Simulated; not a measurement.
# Molecular dynamics, with input and output: CH$_{7}$BSi$_{2}$ (part 1 of 2)

CH$_{7}$BSi$_{2}$, computed with RKS r2SCAN/6-31G*.

The geometry comes from this level: PBE0-D4/def2-TZVP. Figures and captions count atoms from 1; the log counts them from 0 in places.

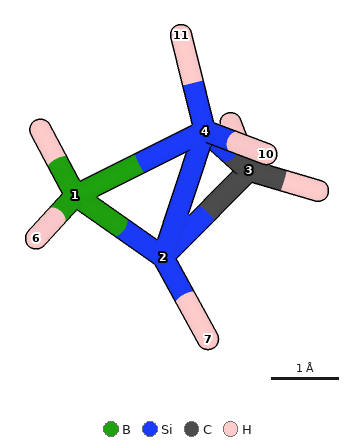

**Figure 1.** The input geometry (stick view, seen at a tilt; atoms are numbered from 1 in the order of the input). Bond lengths as drawn: B–H 1.20 Å, B–Si 1.92 to 2.19 Å, C–H 1.09 Å, C–Si 1.87 to 1.91 Å, H–Si 1.48 to 1.50 Å and Si–Si 2.39 Å.

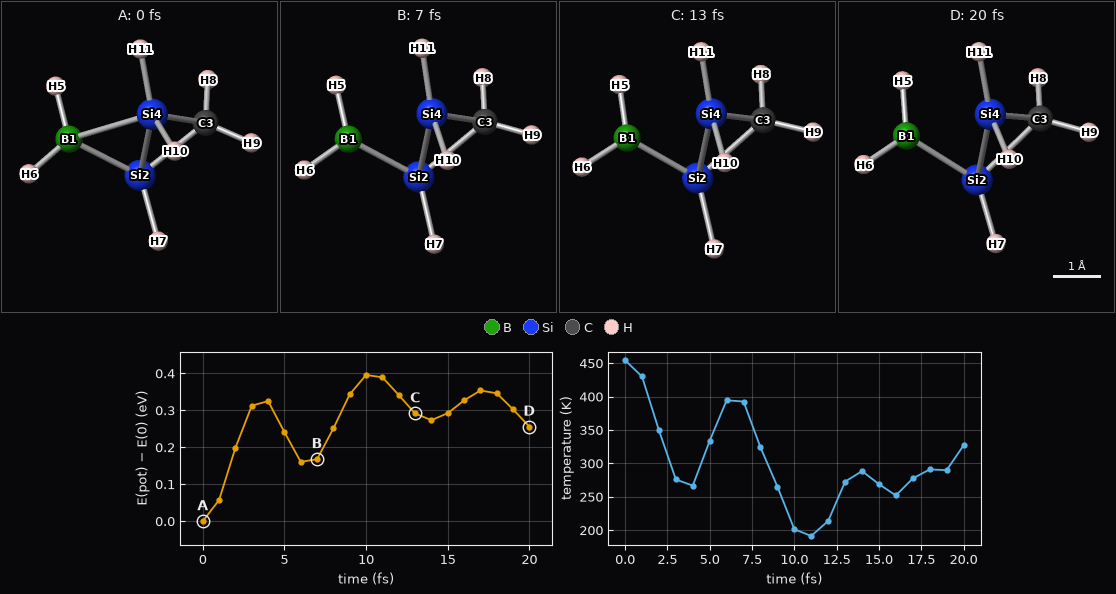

**Figure 2.** Frames of the molecular dynamics (ball-and-stick, seen at a tilt) above the curves, on which the letters mark them. The trajectory kept here has 21 frames over 20 fs. The temperature starts at 455 K, ranges from 192 to 455 K and averages 261 K over the second half. The potential energy ends 0.256 eV above its first value. After an unweighted best fit of the last frame on the first, the root-mean-square displacement is 0.17 Å.

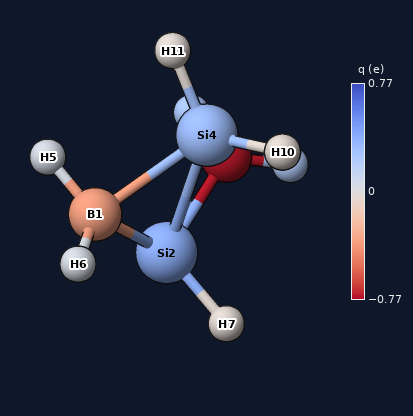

**Figure 3.** Mulliken charges, as the colour of each atom (ball-and-stick view, seen at a tilt; atoms are numbered from 1 in the order of the input). By element: B −0.35, Si +0.30 to +0.36, C −0.74 and H −0.04 to +0.24 e.

The input that produced these results follows, with the program's output.

**Input**
```yaml
crystal:
  periodic: [false, false, false]
  atoms:
    - {symbol: B, position_ang: [-0.958791, 1.193811, -0.547940]}
    - {symbol: Si, position_ang: [0.152193, 0.916877, 0.999135]}
    - {symbol: C, position_ang: [0.399092, -0.934744, 1.069076]}
    - {symbol: Si, position_ang: [0.201085, -0.643608, -0.811081]}
    - {symbol: H, position_ang: [-2.018427, 0.630092, -0.620297]}
    - {symbol: H, position_ang: [-0.814062, 2.222001, -1.141106]}
    - {symbol: H, position_ang: [1.477026, 1.600670, 1.128583]}
    - {symbol: H, position_ang: [-0.447301, -1.502337, 1.454383]}
    - {symbol: H, position_ang: [1.342615, -1.319541, 1.446422]}
    - {symbol: H, position_ang: [1.507742, -0.664862, -1.511834]}
    - {symbol: H, position_ang: [-0.775771, -1.555259, -1.444742]}
basis:
  gaussian: {orbitals: "6-31G*"}
hamiltonian: {xc: {name: r2SCAN}}
md: {timestep: 1 fs, n_steps: 20, ensemble: nvt_langevin, temperature: 500, initial_velocities: maxwell_boltzmann, friction: 0.01, seed: 858}
```

Launched with:
```bash
dft run in.yaml --threads 2 --pin off --events-out ev --progress --plain --max-ram 4352MiB
```

**Output**
```
Functional definition: r2SCAN
  name "r2SCAN"
  cite "Furness, Kaplan, Ning, Perdew & Sun, J. Phys. Chem. Lett. 11, 8208 (2020) doi:10.1021/acs.jpclett.0c02405"
  cite "Furness, Kaplan, Ning, Perdew & Sun, J. Phys. Chem. Lett. 11, 9248 (2020) doi:10.1021/acs.jpclett.0c03077"
  parent r2scan
  parameter k0 = 0.174
  parameter k1 = 0.065
  parameter a1 = 4.9479
  exchange = r2scan_x(k0 = k0, k1 = k1, a1 = a1)
  correlation = r2scan_c
1028 factors; their error is unknown
mean field evaluation 1: about -17570.0596 eV, gradient 5.2e1 eV
mean field evaluation 2: about -17559.3961 eV, gradient 7.4e1 eV
mean field evaluation 4: about -17577.5306 eV, gradient 4.7e0 eV
mean field evaluation 8: about -17577.6218 eV, gradient 1.8e-1 eV
mean field evaluation 16: about -17577.5253 eV, gradient 1.5e-4 eV
mean field -17577.52531362 eV, -645.9621408008 hartree, gradient 3.9e-5 eV, S^2 0.000000; 0 other end points of the search recorded, 0 dependent functions left out
the calculation of the forces begins
reference -17577.52532394 eV, -645.9621411803 hartree; 23, 23 occupied and 59, 59 virtual orbitals, 1028 factors
md step     0: t =     0.00 fs  T =   454.5 K  F+E_penalty+E_count = -17577.52531362 eV  E_kin = 0.646300 eV  (28 SCF iters)
these checks for a lower state are left out or cut short: starts, cluster_reference, orbital_swaps, neighbouring_geometries, increment
1028 factors; their error is unknown
mean field -17577.46758246 eV, -645.9600192200 hartree, gradient 2.5e-5 eV, S^2 0.000000; 0 other end points of the search recorded, 0 dependent functions left out
[... from here on the field's lines of each further geometry are left out, up to the last ...]
md step     1: t =     1.00 fs  T =   430.3 K  F+E_penalty+E_count = -17577.46758246 eV  E_kin = 0.611780 eV  (30 SCF iters)
md step     2: t =     2.00 fs  T =   349.6 K  F+E_penalty+E_count = -17577.32641211 eV  E_kin = 0.497098 eV  (30 SCF iters)
md step     3: t =     3.00 fs  T =   276.1 K  F+E_penalty+E_count = -17577.21248235 eV  E_kin = 0.392597 eV  (30 SCF iters)
md step     4: t =     4.00 fs  T =   266.9 K  F+E_penalty+E_count = -17577.20009247 eV  E_kin = 0.379434 eV  (30 SCF iters)
md step     5: t =     5.00 fs  T =   334.1 K  F+E_penalty+E_count = -17577.28420214 eV  E_kin = 0.475025 eV  (30 SCF iters)
md step     6: t =     6.00 fs  T =   394.7 K  F+E_penalty+E_count = -17577.36450382 eV  E_kin = 0.561161 eV  (31 SCF iters)
md step     7: t =     7.00 fs  T =   392.8 K  F+E_penalty+E_count = -17577.35731363 eV  E_kin = 0.558475 eV  (30 SCF iters)
md step     8: t =     8.00 fs  T =   324.1 K  F+E_penalty+E_count = -17577.27381205 eV  E_kin = 0.460833 eV  (30 SCF iters)
md step     9: t =     9.00 fs  T =   265.4 K  F+E_penalty+E_count = -17577.18156457 eV  E_kin = 0.377359 eV  (30 SCF iters)
md step    10: t =    10.00 fs  T =   201.5 K  F+E_penalty+E_count = -17577.12925621 eV  E_kin = 0.286488 eV  (31 SCF iters)
md step    11: t =    11.00 fs  T =   191.5 K  F+E_penalty+E_count = -17577.13576863 eV  E_kin = 0.272340 eV  (31 SCF iters)
md step    12: t =    12.00 fs  T =   214.0 K  F+E_penalty+E_count = -17577.18353167 eV  E_kin = 0.304245 eV  (31 SCF iters)
md step    13: t =    13.00 fs  T =   272.8 K  F+E_penalty+E_count = -17577.23348046 eV  E_kin = 0.387946 eV  (32 SCF iters)
md step    14: t =    14.00 fs  T =   288.6 K  F+E_penalty+E_count = -17577.25171210 eV  E_kin = 0.410365 eV  (30 SCF iters)
md step    15: t =    15.00 fs  T =   269.1 K  F+E_penalty+E_count = -17577.23277178 eV  E_kin = 0.382681 eV  (31 SCF iters)
md step    16: t =    16.00 fs  T =   252.1 K  F+E_penalty+E_count = -17577.19827564 eV  E_kin = 0.358464 eV  (30 SCF iters)
md step    17: t =    17.00 fs  T =   277.6 K  F+E_penalty+E_count = -17577.17135282 eV  E_kin = 0.394719 eV  (30 SCF iters)
md step    18: t =    18.00 fs  T =   291.2 K  F+E_penalty+E_count = -17577.17891523 eV  E_kin = 0.414045 eV  (30 SCF iters)
md step    19: t =    19.00 fs  T =   290.0 K  F+E_penalty+E_count = -17577.22235308 eV  E_kin = 0.412345 eV  (30 SCF iters)
the calculation of the forces begins
reference -17577.26948457 eV, -645.9527392568 hartree; 23, 23 occupied and 59, 59 virtual orbitals, 1028 factors
1028 factors; their error is unknown
mean field evaluation 192: about -17577.2695 eV, gradient 3.6e-2 eV
mean field -17577.26947407 eV, -645.9527388708 hartree, gradient 2.1e-5 eV, S^2 0.000000; 1 other end points of the search recorded, 0 dependent functions left out
the calculation of the forces begins
reference -17577.26948457 eV, -645.9527392568 hartree; 23, 23 occupied and 59, 59 virtual orbitals, 1028 factors
md step    20: t =    20.00 fs  T =   327.2 K  F+E_penalty+E_count = -17577.26947407 eV  E_kin = 0.465171 eV  (29 SCF iters)
Total energy: -17577.26948457 eV, -645.9527392568 hartree
Atom 0 at    -1.093052     1.123845    -0.454944 Å, force     0.644052    -0.469459     0.241643 eV/Å
Atom 1 at     0.262399     1.010437     0.960641 Å, force    -2.134033    -1.640416    -0.446148 eV/Å
Atom 2 at     0.357019    -0.931303     1.053016 Å, force     1.667490     0.698006    -0.462689 eV/Å
Atom 3 at     0.163855    -0.687578    -0.832464 Å, force    -0.865653     0.169307     0.266951 eV/Å
Atom 4 at    -2.061769     0.392379    -0.326032 Å, force     0.139463     0.285690     0.020964 eV/Å
Atom 5 at    -1.104641     2.066346    -1.170862 Å, force    -0.262274     0.303709    -0.204710 eV/Å
Atom 6 at     1.516161     1.698687     1.085339 Å, force     1.175975     0.471948    -0.010779 eV/Å
Atom 7 at    -0.487728    -1.390874     1.504263 Å, force    -1.104177    -0.316602     0.419526 eV/Å
Atom 8 at     1.262360    -1.427168     1.426616 Å, force    -0.006422     0.185092    -0.076100 eV/Å
Atom 9 at     1.447532    -0.503056    -1.509561 Å, force     0.518738    -0.137782    -0.158732 eV/Å
Atom 10 at    -0.693146    -1.662440    -1.626628 Å, force     0.226841     0.450506     0.410072 eV/Å
Dipole moment:     0.312145    -0.209367     0.304519 e Å
```

**Trajectory as extended XYZ (Å, eV, eV/Å), 19 of the 21 frames kept, from step=0 to step=20**
```
11
Properties=species:S:1:pos:R:3:forces:R:3 step=0 time_fs=0.0 energy=-17577.52531 temperature=454.5
B    -0.9588    1.1938   -0.5479   -0.0516  -0.0331  -0.1077
Si    0.1522    0.9169    0.9991   -0.0608   0.2501   0.2213
C     0.3991   -0.9347    1.0691    0.0340  -0.1501   0.0332
Si    0.2011   -0.6436   -0.8111   -0.0029   0.0537  -0.1416
H    -2.0184    0.6301   -0.6203   -0.0834   0.0338  -0.0138
H    -0.8141    2.2220   -1.1411   -0.0147   0.0666  -0.0529
H     1.4770    1.6007    1.1286    0.0993   0.0169  -0.0238
H    -0.4473   -1.5023    1.4544   -0.1029  -0.0972   0.0729
H     1.3426   -1.3195    1.4464    0.1484  -0.0754   0.0719
H     1.5077   -0.6649   -1.5118    0.0723  -0.0090  -0.0308
H    -0.7758   -1.5553   -1.4447   -0.0377  -0.0564  -0.0286
11
Properties=species:S:1:pos:R:3:forces:R:3 step=1 time_fs=1.0 energy=-17577.46758 temperature=430.3
B    -0.9585    1.1929   -0.5390   -0.7179   0.2073  -0.5532
Si    0.1583    0.9215    0.9971   -0.5693  -0.1098   0.2166
C     0.3993   -0.9325    1.0743   -0.1207  -0.8261   0.3508
Si    0.1996   -0.6481   -0.8145   -0.4693  -0.0510  -0.0723
H    -2.0504    0.6132   -0.6048    0.5761   0.3650   0.0303
H    -0.8357    2.2518   -1.1504   -0.0546  -0.5731   0.3070
H     1.4492    1.5995    1.1180    0.6589   0.2851   0.0450
H    -0.4816   -1.5132    1.4494    0.6895   0.3990  -0.1866
H     1.3582   -1.3452    1.4448   -0.4968   0.1859  -0.1036
H     1.4991   -0.6274   -1.5029    0.2657  -0.0682  -0.1558
H    -0.7814   -1.5827   -1.4587    0.2385   0.1858   0.1217
11
Properties=species:S:1:pos:R:3:forces:R:3 step=2 time_fs=2.0 energy=-17577.32641 temperature=349.6
B    -0.9591    1.1928   -0.5315   -1.2086   0.3272  -0.8280
Si    0.1649    0.9265    0.9949   -1.0790  -0.4593   0.1969
C     0.3991   -0.9304    1.0804   -0.2239  -1.2647   0.4589
Si    0.1982   -0.6526   -0.8177   -0.8620  -0.1224   0.0216
H    -2.0773    0.6000   -0.5892    1.0295   0.5821   0.0542
H    -0.8599    2.2737   -1.1581   -0.0431  -0.9825   0.5401
H     1.4259    1.6028    1.1079    1.1939   0.5428   0.1059
H    -0.5115   -1.5188    1.4441    1.2342   0.7226  -0.3230
H     1.3684   -1.3694    1.4426   -0.9399   0.3901  -0.2004
H     1.4905   -0.5911   -1.4953    0.4415  -0.1179  -0.2673
H    -0.7864   -1.6067   -1.4718    0.4575   0.3819   0.2411
11
Properties=species:S:1:pos:R:3:forces:R:3 step=3 time_fs=3.0 energy=-17577.21248 temperature=276.1
B    -0.9608    1.1927   -0.5252   -1.4893   0.3815  -0.9528
Si    0.1712    0.9319    0.9928   -1.4063  -0.7269   0.1949
C     0.3995   -0.9293    1.0866   -0.3315  -1.3854   0.3435
Si    0.1960   -0.6564   -0.8202   -1.1018  -0.1453   0.1142
H    -2.0931    0.5925   -0.5728    1.2411   0.6734   0.0585
H    -0.8864    2.2875   -1.1592    0.0025  -1.1990   0.6559
H     1.4126    1.6122    1.0963    1.5338   0.7008   0.1434
H    -0.5287   -1.5195    1.4352    1.4523   0.8582  -0.3321
H     1.3671   -1.3912    1.4394   -1.0554   0.4871  -0.1987
H     1.4833   -0.5547   -1.4893    0.5498  -0.1632  -0.3451
H    -0.7896   -1.6266   -1.4807    0.6049   0.5187   0.3182
11
Properties=species:S:1:pos:R:3:forces:R:3 step=4 time_fs=4.0 energy=-17577.20009 temperature=266.9
B    -0.9641    1.1918   -0.5190   -1.5814   0.3961  -0.9864
Si    0.1768    0.9375    0.9904   -1.3895  -0.8323   0.2231
C     0.3989   -0.9292    1.0919   -0.3477  -1.1891   0.0569
Si    0.1932   -0.6601   -0.8228   -1.1137  -0.0836   0.2000
H    -2.0973    0.5892   -0.5551    1.2528   0.6655   0.0522
H    -0.9119    2.2910   -1.1556    0.0544  -1.2605   0.6831
H     1.4144    1.6266    1.0845    1.5323   0.6796   0.1459
H    -0.5300   -1.5122    1.4250    1.2942   0.7826  -0.2340
H     1.3535   -1.4106    1.4346   -0.8844   0.4833  -0.1193
H     1.4798   -0.5197   -1.4880    0.5348  -0.2110  -0.3543
H    -0.7870   -1.6412   -1.4844    0.6482   0.5693   0.3327
11
Properties=species:S:1:pos:R:3:forces:R:3 step=6 time_fs=6.0 energy=-17577.36450 temperature=394.7
B    -0.9764    1.1912   -0.5114   -1.1953  -0.0076  -0.5912
Si    0.1857    0.9482    0.9850   -0.4430  -0.5179   0.2872
C     0.3959   -0.9321    1.0995   -0.3140   0.2286  -1.0338
Si    0.1866   -0.6678   -0.8292   -0.4792   0.3734   0.3499
H    -2.0779    0.5963   -0.5212    0.7673   0.3820   0.0384
H    -0.9594    2.2567   -1.1315    0.1586  -0.6664   0.3277
H     1.4615    1.6763    1.0721    0.5579   0.0966   0.0688
H    -0.5010   -1.4785    1.4055   -0.0155   0.0808   0.2117
H     1.2955   -1.4365    1.4181    0.3936   0.0036   0.3214
H     1.4848   -0.4529   -1.5045    0.1311  -0.3579  -0.1564
H    -0.7682   -1.6467   -1.4814    0.4385   0.3848   0.1764
```

Cost: the run behind this (11 atoms in its input) took 68 s of wall time on 2 threads of Arm Neoverse V1. The host was shared with other jobs. The program was a development build.
